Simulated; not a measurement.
## Al2O3 (R-3c): Cl_O, q = −1

Aim: the structure, spin and electronic states of Cl_O in Al2O3 (R-3c) with charge −1. The model is a cell of 80 host atoms with 1 O taken out and 1 Cl put in.

Calculated with an electronic-structure code; plane-wave PAW DFT, PBEsol; relaxation and single points of a defect supercell at fixed charge in a uniform background.

### Step 1. The structure

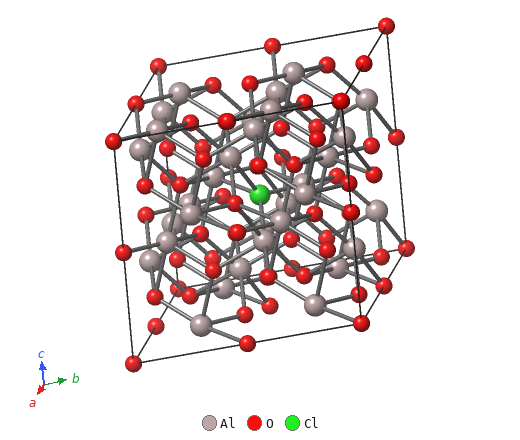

The cell as given, slightly off an axis (aluminium light grey, oxygen red, chlorine green). Bonds to atoms that aren't drawn are left out. Some periodic images of atoms are drawn too.

The cell holds 80 atoms: 32 Al, 47 O and 1 Cl. Its edges and angles: a = 10.278 Å, b = 10.278 Å, c = 10.278 Å, α = 55.3°, β = 55.3°, γ = 55.3°. It derives from Al2O3 (space group R-3c). Nearest the centre at fractional (0.625, 0.278, 0.472): Cl49 at 0.00 Å, Al2 at 1.86 Å, Al41 at 1.86 Å, Al53 at 1.97 Å, Al54 at 1.97 Å, O16 at 2.53 Å, O80 at 2.53 Å, O58 at 2.62 Å. The cell carries charge −1.

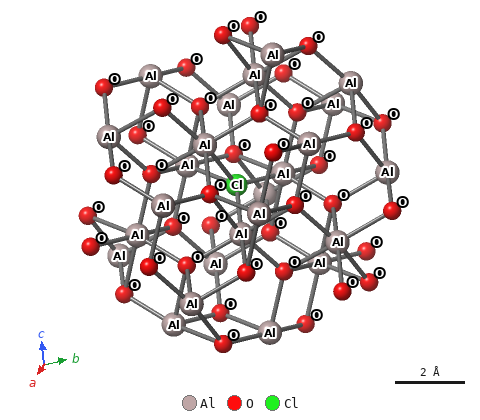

The atoms within 5 Å of the centre.

The host's dielectric constants go in as inputs: (3.29, 3.29, 3.26) for the electrons alone, (9.66, 9.66, 11.75) with the ions, from a response run on this crystal (DFPT, PBEsol) at that run's own cell.

The cell's shortest repeat is 9.5 Å.

### Step 2. Relaxing the atoms, PBEsol

Each atom starts 0.05 Å or so off its site in a random direction: a symmetric start keeps its symmetry, and would miss off-centre moves and Jahn–Teller distortions. Forces are taken at one point at (¼, ¼, ¼). The cell holds 1 electron more than the neutral one, with a uniform background that keeps it neutral on the whole.

File qm1.relax/input.yaml:

```yaml
crystal:
  lattice:
    - [4.77330533, 2.75586912, 8.67524507]
    - [-4.77330533, 2.75586912, 8.67524507]
    - [0.0, -5.51173823, 8.67524507]
  atoms:
    - { symbol: Al, position: [0.3239766, 0.3239766, 0.3239766] }
    - { symbol: Al, position: [0.4260234, 0.4260234, 0.4260234] }
    - { symbol: Al, position: [0.0739766, 0.0739766, 0.0739766] }
    - { symbol: Al, position: [0.1760234, 0.1760234, 0.1760234] }
    - { symbol: O, position: [0.22208415, 0.02791585, 0.375] }
    - { symbol: O, position: [0.47208415, 0.125, 0.27791585] }
    - { symbol: O, position: [0.02791585, 0.375, 0.22208415] }
    - { symbol: O, position: [0.375, 0.22208415, 0.02791585] }
    - { symbol: O, position: [0.125, 0.27791585, 0.47208415] }
    - { symbol: O, position: [0.27791585, 0.47208415, 0.125] }
    - { symbol: Al, position: [0.3239766, 0.3239766, 0.8239766] }
    - { symbol: Al, position: [0.4260234, 0.4260234, 0.9260234] }
    - { symbol: Al, position: [0.0739766, 0.0739766, 0.5739766] }
    - { symbol: Al, position: [0.1760234, 0.1760234, 0.6760234] }
    - { symbol: O, position: [0.22208415, 0.02791585, 0.875] }
    - { symbol: O, position: [0.47208415, 0.125, 0.77791585] }
    - { symbol: O, position: [0.02791585, 0.375, 0.72208415] }
    - { symbol: O, position: [0.375, 0.22208415, 0.52791585] }
    - { symbol: O, position: [0.125, 0.27791585, 0.97208415] }
    - { symbol: O, position: [0.27791585, 0.47208415, 0.625] }
    - { symbol: Al, position: [0.3239766, 0.8239766, 0.3239766] }
    - { symbol: Al, position: [0.4260234, 0.9260234, 0.4260234] }
    - { symbol: Al, position: [0.0739766, 0.5739766, 0.0739766] }
    - { symbol: Al, position: [0.1760234, 0.6760234, 0.1760234] }
    - { symbol: O, position: [0.22208415, 0.52791585, 0.375] }
    - { symbol: O, position: [0.47208415, 0.625, 0.27791585] }
    - { symbol: O, position: [0.02791585, 0.875, 0.22208415] }
    - { symbol: O, position: [0.375, 0.72208415, 0.02791585] }
    - { symbol: O, position: [0.125, 0.77791585, 0.47208415] }
    - { symbol: O, position: [0.27791585, 0.97208415, 0.125] }
    - { symbol: Al, position: [0.3239766, 0.8239766, 0.8239766] }
    - { symbol: Al, position: [0.4260234, 0.9260234, 0.9260234] }
    - { symbol: Al, position: [0.0739766, 0.5739766, 0.5739766] }
    - { symbol: Al, position: [0.1760234, 0.6760234, 0.6760234] }
    - { symbol: O, position: [0.22208415, 0.52791585, 0.875] }
    - { symbol: O, position: [0.47208415, 0.625, 0.77791585] }
    - { symbol: O, position: [0.02791585, 0.875, 0.72208415] }
    - { symbol: O, position: [0.375, 0.72208415, 0.52791585] }
    - { symbol: O, position: [0.125, 0.77791585, 0.97208415] }
    - { symbol: O, position: [0.27791585, 0.97208415, 0.625] }
    - { symbol: Al, position: [0.8239766, 0.3239766, 0.3239766] }
    - { symbol: Al, position: [0.9260234, 0.4260234, 0.4260234] }
    - { symbol: Al, position: [0.5739766, 0.0739766, 0.0739766] }
    - { symbol: Al, position: [0.6760234, 0.1760234, 0.1760234] }
    - { symbol: O, position: [0.72208415, 0.02791585, 0.375] }
    - { symbol: O, position: [0.97208415, 0.125, 0.27791585] }
    - { symbol: O, position: [0.52791585, 0.375, 0.22208415] }
    - { symbol: O, position: [0.875, 0.22208415, 0.02791585] }
    - { symbol: Cl, position: [0.625, 0.27791585, 0.47208415] }
    - { symbol: O, position: [0.77791585, 0.47208415, 0.125] }
    - { symbol: Al, position: [0.8239766, 0.3239766, 0.8239766] }
    - { symbol: Al, position: [0.9260234, 0.4260234, 0.9260234] }
    - { symbol: Al, position: [0.5739766, 0.0739766, 0.5739766] }
    - { symbol: Al, position: [0.6760234, 0.1760234, 0.6760234] }
    - { symbol: O, position: [0.72208415, 0.02791585, 0.875] }
    - { symbol: O, position: [0.97208415, 0.125, 0.77791585] }
    - { symbol: O, position: [0.52791585, 0.375, 0.72208415] }
    - { symbol: O, position: [0.875, 0.22208415, 0.52791585] }
    - { symbol: O, position: [0.625, 0.27791585, 0.97208415] }
    - { symbol: O, position: [0.77791585, 0.47208415, 0.625] }
    - { symbol: Al, position: [0.8239766, 0.8239766, 0.3239766] }
    - { symbol: Al, position: [0.9260234, 0.9260234, 0.4260234] }
    - { symbol: Al, position: [0.5739766, 0.5739766, 0.0739766] }
    - { symbol: Al, position: [0.6760234, 0.6760234, 0.1760234] }
    - { symbol: O, position: [0.72208415, 0.52791585, 0.375] }
    - { symbol: O, position: [0.97208415, 0.625, 0.27791585] }
    - { symbol: O, position: [0.52791585, 0.875, 0.22208415] }
    - { symbol: O, position: [0.875, 0.72208415, 0.02791585] }
    - { symbol: O, position: [0.625, 0.77791585, 0.47208415] }
    - { symbol: O, position: [0.77791585, 0.97208415, 0.125] }
    - { symbol: Al, position: [0.8239766, 0.8239766, 0.8239766] }
    - { symbol: Al, position: [0.9260234, 0.9260234, 0.9260234] }
    - { symbol: Al, position: [0.5739766, 0.5739766, 0.5739766] }
    - { symbol: Al, position: [0.6760234, 0.6760234, 0.6760234] }
    - { symbol: O, position: [0.72208415, 0.52791585, 0.875] }
    - { symbol: O, position: [0.97208415, 0.625, 0.77791585] }
    - { symbol: O, position: [0.52791585, 0.875, 0.72208415] }
    - { symbol: O, position: [0.875, 0.72208415, 0.52791585] }
    - { symbol: O, position: [0.625, 0.77791585, 0.97208415] }
    - { symbol: O, position: [0.77791585, 0.97208415, 0.625] }
  host:
    repeats: [2, 2, 2]
    atoms:
      - { symbol: Al, position: [0.6479532, 0.6479532, 0.6479532] }
      - { symbol: Al, position: [0.8520468, 0.8520468, 0.8520468] }
      # ... 8 more atoms of the perfect host
total_charge: -1
basis:
  ecutwfc: 420
  xc_grid: 2
hamiltonian:
  xc: pbesol
  pseudopotentials: { kind: paw, paw: { folder: soft_1 }, xc_functional: pbe }
kpoints:
  mp_grid: { grid: [1, 1, 1], shift: [0.25, 0.25, 0.25] }
scf:
  occupations: { method: fixed }
  max_iter: 80
output:
  forces: true
  charged_corrections:
    epsilon: [3.29, 3.29, 3.26]
    static_epsilon: [9.66, 9.66, 11.75]
    defect_position: [0.625, 0.277916, 0.472084]
relax:
  f_tol: 0.02
  max_steps: 80
  random_displacement: { amplitude: 0.05, seed: 1314 }
checkpoint:
  write: "../qm1.relax.run"
  compress: false
  write_wavefunctions: true
  write_every: 100000
```

Started as:

```console
> dft run input.yaml --threads 4 --pin off --max-ram 7536MiB --backend cpu --events-out ev --progress --plain --runs-dir out
```

Numbers of over 12 decimals in the logs are rounded to 6 here.

The log of the run:

```text
[... repeated set-up lines and file paths are left out, and long positions are rounded to six places ...]
Engine: dft, aarch64-unknown-linux-gnu
Pseudopotentials: kind: paw
Pseudopotential: Al, paw, valence charge 3, recommended cutoff 420 eV (normal), soft_1/Al.paw
Pseudopotential: O, paw, valence charge 6, recommended cutoff 420 eV (normal), soft_1/O.paw
Pseudopotential: Cl, paw, valence charge 7, recommended cutoff 420 eV (normal), soft_1/Cl.paw
Functional definition: PBEsol
  exchange = pbesol_x
  correlation = pbesol_c
Crystal: 80 atoms, lattice volume = 684.717 Å³
Basis set: ecut = 420 eV, 13355 PW (Γ), exchange–correlation on 144×144×144 points (8 copies of the dense FFT grid, shifted against one another)
Bands: 273, of which v1, the nominal top of the filled ones, is band 193 counted from 1 (192 counted from 0)
Symmetry: 1 space group operations
k-points: 1
Non-local potential: Al, projectors of the file, l = 0: 2, l = 1: 2, l = 2: 1
Non-local potential: O, projectors of the file, l = 0: 2, l = 1: 2, l = 2: 1
Non-local potential: Cl, projectors of the file, l = 0: 2, l = 1: 2, l = 2: 1
PAW form: soft (Blöchl's): semilocal exchange-correlation on the pseudo side does not see the compensation charge
PAW frozen core: Al, regenerated for the run's functional, and the local potential with it (the file was generated under x = pbe(κ = 0.804, μ = 0.219515), c = pbe(β = 0.066725))
PAW frozen core: O, regenerated for the run's functional, and the local potential with it (the file was generated under x = pbe(κ = 0.804, μ = 0.219515), c = pbe(β = 0.066725))
PAW frozen core: Cl, regenerated for the run's functional, and the local potential with it (the file was generated under x = pbe(κ = 0.804, μ = 0.219515), c = pbe(β = 0.066725))
PAW one-centre angular grid: Al, 110 points (default); XC on 64 Gauss nodes
PAW one-centre angular grid: O, 110 points (default); XC on 64 Gauss nodes
PAW one-centre angular grid: Cl, 110 points (default); XC on 64 Gauss nodes
Initial density: superposition of atomic densities (chi_scale 0.1, normalization cell, long waves kept (reshape's long-wave potential 0.08 eV rms))
Initial wavefunctions: pseudopotential atomic-orbital guess
Functional: x = pbesol(κ = 0.804, μ = 0.123457), c = pbesol(β = 0.046)
SCF iter   1: F=—  HF=-44328.324627 eV  |F-HF|=—  |Δ(HF+E_count)|=         —  Δρ=1.13e-1  dr2=8.43e1  ethr=3.10e-3  ⟨swp⟩=6.0  Hψ=848  notcnv=0  defer=77
preconditioner: auto → Resta (q_TF=auto, 2.480 Å⁻¹)  ε∞=3.3  [insulator: Δε(μ)=1.340 eV  Ē_g=18.205 eV  n_scr=174 (ndim 8)  ℏωp=27.9 eV  f_vac=0.000  ε∞_Penn≈3.3]
SCF iter   2: F=—  HF=-44305.908168 eV  |F-HF|=—  |Δ(HF+E_count)|=    2.24e1  Δρ=4.03e-2  dr2=5.78e0  ethr=3.10e-3  ⟨swp⟩=3.0  Hψ=484  notcnv=0  defer=78
SCF iter   3: F=—  HF=-44304.578345 eV  |F-HF|=—  |Δ(HF+E_count)|=    1.33e0  Δρ=1.99e-2  dr2=1.47e0  ethr=1.50e-3  ⟨swp⟩=2.0  Hψ=283  notcnv=0  defer=78
SCF iter   4: F=—  HF=-44304.291293 eV  |F-HF|=—  |Δ(HF+E_count)|=   2.87e-1  Δρ=1.91e-3  dr2=2.04e-2  ethr=3.82e-4  ⟨swp⟩=3.0  Hψ=394  notcnv=0  defer=78
SCF iter   5: F=—  HF=-44304.292959 eV  |F-HF|=—  |Δ(HF+E_count)|=   1.67e-3  Δρ=1.00e-3  dr2=1.05e-2  ethr=5.29e-6  ⟨swp⟩=3.0  Hψ=396  notcnv=0  defer=78
SCF iter   6: F=—  HF=-44304.292985 eV  |F-HF|=—  |Δ(HF+E_count)|=   2.63e-5  Δρ=4.38e-4  dr2=1.99e-3  ethr=2.71e-6  ⟨swp⟩=3.0  Hψ=348  notcnv=0  defer=78
SCF iter   7: F=—  HF=-44304.293349 eV  |F-HF|=—  |Δ(HF+E_count)|=   3.64e-4  Δρ=2.25e-4  dr2=3.17e-4  ethr=5.14e-7  ⟨swp⟩=2.0  Hψ=358  notcnv=0  defer=78
SCF iter   8: F=—  HF=-44304.293342 eV  |F-HF|=—  |Δ(HF+E_count)|=   7.22e-6  Δρ=7.25e-5  dr2=6.71e-5  ethr=8.20e-8  ⟨swp⟩=2.0  Hψ=343  notcnv=0  defer=78
SCF iter   9: F=-44304.293339 eV  HF=-44304.293341 eV  |F-HF|=1.56e-6  |Δ(HF+E_count)|=   1.33e-6  Δρ=2.14e-5  dr2=2.54e-6  ethr=2.59e-9  ⟨swp⟩=3.0  Hψ=815  notcnv=0
SCF 1 converged in 9 iterations: F = -44304.293339 eV  dr2 = 2.54e-6
  greatest PAW one-centre occupation: 0.924 electrons in one spin orbital (limit 2), on the Cl atom at site 48 (counted from 0), in its partial waves of l = 0
relax step   1: F+E_penalty+E_count = -44304.29333904 eV  Δ(F+E_penalty+E_count) = +0.000e0 eV  max|allowed force component| = 7.218e0 eV/Å  Δτ_max = 0.0000 Å  (9 SCF iters, dr2 threshold 1.00e-5 eV, accepted)
[... the SCF cycles and remarks between the steps are left out from here to the last step ...]
relax step   2: F+E_penalty+E_count = -44308.80930972 eV  Δ(F+E_penalty+E_count) = -4.516e0 eV  max|allowed force component| = 2.243e0 eV/Å  Δτ_max = 0.1869 Å  (6 SCF iters, dr2 threshold 1.00e-4 eV, accepted)
relax step   3: F+E_penalty+E_count = -44310.10746156 eV  Δ(F+E_penalty+E_count) = -1.298e0 eV  max|allowed force component| = 1.990e-1 eV/Å  Δτ_max = 0.1374 Å  (5 SCF iters, dr2 threshold 1.00e-4 eV, accepted)
relax step   4: F+E_penalty+E_count = -44310.11781775 eV  Δ(F+E_penalty+E_count) = -1.036e-2 eV  max|allowed force component| = 1.222e-1 eV/Å  Δτ_max = 0.0183 Å  (5 SCF iters, dr2 threshold 2.48e-6 eV, accepted)
relax step   5: F+E_penalty+E_count = -44310.12229870 eV  Δ(F+E_penalty+E_count) = -4.481e-3 eV  max|allowed force component| = 6.292e-3 eV/Å  Δτ_max = 0.0061 Å  (5 SCF iters, dr2 threshold 9.33e-7 eV, accepted)
iter 1 solved again at ethr=2.84e-11 eV; its pass at ethr=3.10e-3 eV (dr2=1.10e-7 eV) is discarded
SCF iter   1: F=—  HF=-44310.122286 eV  |F-HF|=—  |Δ(HF+E_count)|=         —  Δρ=4.29e-6  dr2=1.11e-7  ethr=2.84e-11  ⟨swp⟩=1.0  Hψ=621  notcnv=0  defer=74
SCF iter   2: F=-44310.122299 eV  HF=-44310.122299 eV  |F-HF|=3.34e-9  |Δ(HF+E_count)|=   1.25e-5  Δρ=2.27e-6  dr2=3.38e-8  ethr=2.59e-11  ⟨swp⟩=2.0  Hψ=814  notcnv=0
SCF 6 converged in 2 iterations: F = -44310.122299 eV  dr2 = 3.38e-8
relax step   6: F+E_penalty+E_count = -44310.12229872 eV  Δ(F+E_penalty+E_count) = -2.239e-8 eV  max|allowed force component| = 6.287e-3 eV/Å  Δτ_max = 0.0000 Å  (2 SCF iters, accepted)
NSCF: frozen V_eff on 1 k-points
the band table was solved once a step of the walk had ended and its energy, with any forces and stress, was formed, with the checks that follow a solve (1412 applications of the Hamiltonian). They found nothing against the state; [...]
SCF converged after 2 iterations
Free energy (F): -44310.122299 eV
Harris-Foulkes:  -44310.122299 eV  (|F-HF|=3.34e-9)
Internal energy: -44310.122299 eV  (E = F + TS)
E sigma→0 (E₀):  -44310.122299 eV
Fermi energy:    14.015895 eV
--- Per-component energies (eV) ---
  E_band       = 535.357187
  E_kinetic    = 9128.321090
  E_local      = -15464.245939  (includes V_loc(G=0)·N_el)
  E_nonlocal   = 2815.481749
  E_hartree    = 5857.865263
  E_xc         = -4739.952228
  E_vxc        = -5470.923908  (∫ρ·V_xc dr)
  E_paw        = -22666.569069  (= ΣΔE_a)
  E_vpaw       = -2189.044331  (= ΣTr[D̂ρ^β])
  E_aug_tail   = 0.037175  (compensation charges beyond the density's cutoff)
  E_ewald      = -19243.409755
  E_core_change = 2.349414  (= ΣΔE_core)
  E_smearing   = -0.000000  (= −TS)
  E_closure    = -0.000000  (closes the sum)
  E_deformation_potential = -18.735224  (in the stress; not in F)
  Σ components = -44310.122299   (vs F -44310.122299, Δ=0.00e0)
--- Forces (eV/Å), atoms counted from 1 ---
  atom   1  Al     0.00064176    -0.00176125     0.00079790
  atom   2  Al    -0.00074640     0.00412224     0.00090853
  [... 13 atoms left out ...]
  atom  16  O      0.00092256    -0.00026097    -0.00065877
  [... 1 atom left out ...]
  atom  18  O      0.00097364    -0.00104086    -0.00079385
  [... 22 atoms left out ...]
  atom  41  Al    -0.00325594     0.00184118    -0.00156189
  [... 3 atoms left out ...]
  atom  45  O      0.00064933     0.00029058    -0.00093230
  [... 3 atoms left out ...]
  atom  49  Cl    -0.00476368     0.00628698     0.00026318
  [... 3 atoms left out ...]
  atom  53  Al     0.00008958     0.00044787    -0.00037678
  atom  54  Al     0.00065186     0.00144526     0.00062534
  [... 3 atoms left out ...]
  atom  58  O      0.00114684    -0.00024373     0.00008377
  [... 21 atoms left out ...]
  atom  80  O     -0.00096320    -0.00094661     0.00047550
  max |Σ_I F_I| component: 1.93e-5 eV/Å
--- Charged-cell corrections in eV (Makov–Payne, q = -1.000 e, ε = [9.660, 9.660, 11.750]) ---
  F (periodic)     = -44310.122299  (uncorrected; the corrections below are reported, never added to it)
  E_corr1          = +0.228800  (monopole, q²α_M/2ε̄L, of the cell on which ε is isotropic)
  F Makov-Payne    = -44309.893499  (F + E_corr1; no measured alignment; for a localised charge, not one spread in a band: unchecked)
  no potential alignment in this run, which stands beside a crystal: run the host's input off dft write-host-input, and read the two finished runs by dft place-levels (neither reads a slab, a wire or a sheet, whose cell leaves a vacuum)
--- Band table (eV) ---
  k-point 0: bands = ["-11.4203", "-10.9005", "-10.5168", "-10.4407", [... 265 left out ...] "20.6288", "20.6619", "20.6780", "20.7266"]
--- Relaxed structure (6 steps of the walk, 6 accepted, 0 SCFs on fresh bases) ---
  F+E_penalty+E_count = -44310.12229872 eV   max|allowed force component| = 6.287e-3 eV/Å
  atoms:
    - { symbol: Al, position: [0.320861, 0.320681, 0.320938] }
    - { symbol: Al, position: [0.388496, 0.453154, 0.416812] }
    [... 13 atoms left out ...]
    - { symbol: O, position: [0.473582, 0.122662, 0.776582] }
    [... 1 atom left out ...]
    - { symbol: O, position: [0.370166, 0.225033, 0.527015] }
    [... 22 atoms left out ...]
    - { symbol: Al, position: [0.860806, 0.333529, 0.297165] }
    [... 3 atoms left out ...]
    - { symbol: O, position: [0.717848, 0.029246, 0.378278] }
    [... 3 atoms left out ...]
    - { symbol: Cl, position: [0.624663, 0.294155, 0.456143] }
    [... 3 atoms left out ...]
    - { symbol: Al, position: [0.563494, 0.058838, 0.584110] }
    - { symbol: Al, position: [0.685770, 0.166220, 0.691499] }
    [... 3 atoms left out ...]
    - { symbol: O, position: [0.879105, 0.223325, 0.525314] }
    [... 21 atoms left out ...]
    - { symbol: O, position: [0.775724, 0.973738, 0.627669] }
```

Run time: 49 s. Hardware: 4 threads of Arm Neoverse V1, shared host; peak memory 1.4 GiB.

The steps of the relaxation:

```tsv
step	energy less that of the first step (eV)	largest force component (eV/Å)
1	0.0000	7.2177
2	-4.5160	2.2431
3	-5.8141	0.1990
4	-5.8245	0.1222
5	-5.8290	0.0063
6	-5.8290	0.0063
```

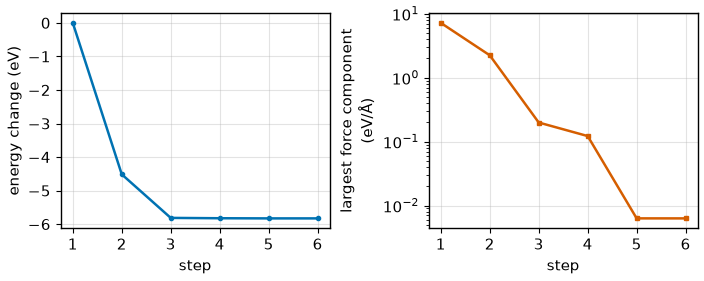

Energy and largest force along the relaxation.

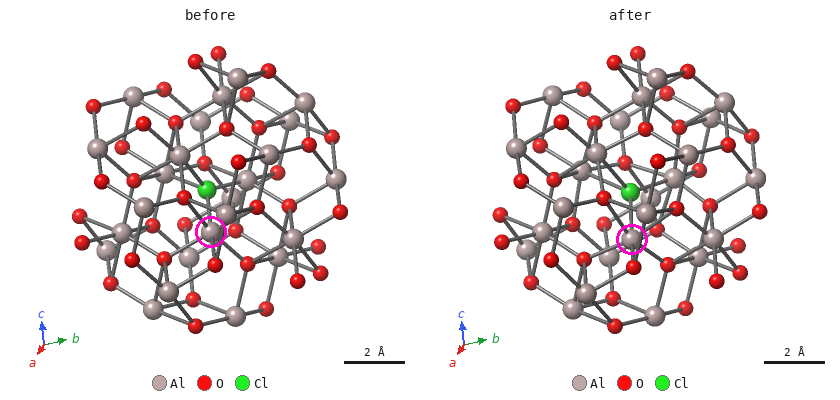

Before and after: the atoms that start within 5 Å of the centre. Al41, which moves most, is ringed if it is among them.

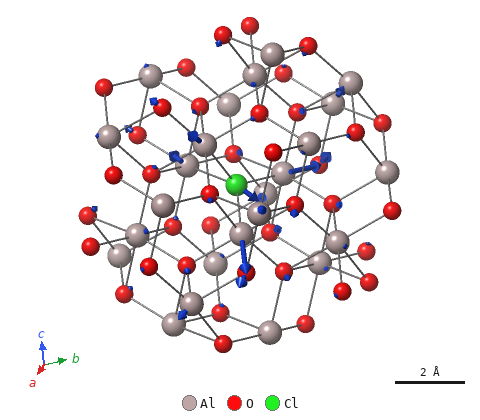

Displacements in the relaxation from the typed sites near the centre, exaggerated, the mean shift taken out; the longest in the cell stands for 0.35 Å.

The atoms that moved most (Å, from the sites as typed, ahead of the random displacement, the mean shift of all atoms taken out):

```tsv
atom	dx	dy	dz	length
Al41	0.133	0.277	0.170	0.351
Al2	-0.306	0.023	-0.170	0.351
Al53	0.025	-0.125	-0.134	0.185
Al54	0.096	-0.084	0.134	0.185
Cl49	-0.076	0.133	0.000	0.153
O7	0.103	0.076	0.083	0.153
O25	-0.117	-0.051	-0.083	0.153
Al33	-0.086	-0.058	-0.016	0.105
```

The largest force component ends at 0.0063 eV/Å, within the tolerance of 0.02 eV/Å. The energy fell by 5.83 eV, counted from the randomly displaced start.

Neighbours of Cl49 at the end:

```tsv
atom	distance (Å)
Al41	2.140
Al2	2.140
Al53	2.268
Al54	2.269
O80	2.657
O16	2.657
O58	2.690
O18	2.690
O47	2.690
O65	2.690
```

[end of part 1 of 2]

[Logs are printed without paths, hosts, clocks, repeated set-up lines and the standing remarks that a program may print on its own settings, such as how far it seeks lower states.]

[Hosts, paths, dates, database ids (printed as entryN), source tags and the programs' standing remarks are cut or masked in the printed files.]

[A defect's name tells the site on which it was built; relaxed atoms can leave that site.]

[For some hosts the program warned that the k-mesh of the response run may be too coarse for force constants and the static dielectric constant; such warnings are not shown here.]
